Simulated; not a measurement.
# YMnNi₄: spin-wave dispersion

YMnNi₄, cubic, space group F4̄3m (No. 216), a = 6.945 Å. Magnons computed with LDA, from exchange couplings between the atomic moments.

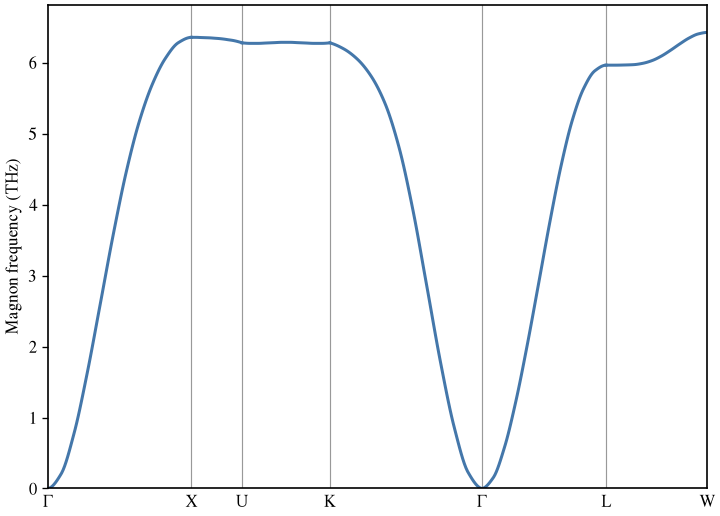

The order computed is ferromagnetic, with moments of 3.84 μB on Mn and 0.34 μB on Ni. Of the magnetic orders that were compared for this material it has the lowest energy; the real crystal may still order differently. The energies reach up to 6.42 THz, at W. From Γ towards X the energy starts as the square of the wavevector, as it should in a ferromagnet. Spin–orbit coupling, which would open a small gap at Γ, and the damping by electron–hole excitations are left out. In a metal that damping can wash out the upper part of the spectrum.

Whether YMnNi₄ takes this structure at room conditions isn't tested here.

Measured cost: 9.1 min on 4 threads of Arm Neoverse V2, shared host (SCF, exchange couplings and bands, from a saved state, LDA, spin-polarised, YMnNi4, 6 atoms, k-mesh 8×8×8, cutoff 420 eV). The earlier runs whose files it reads are not counted.
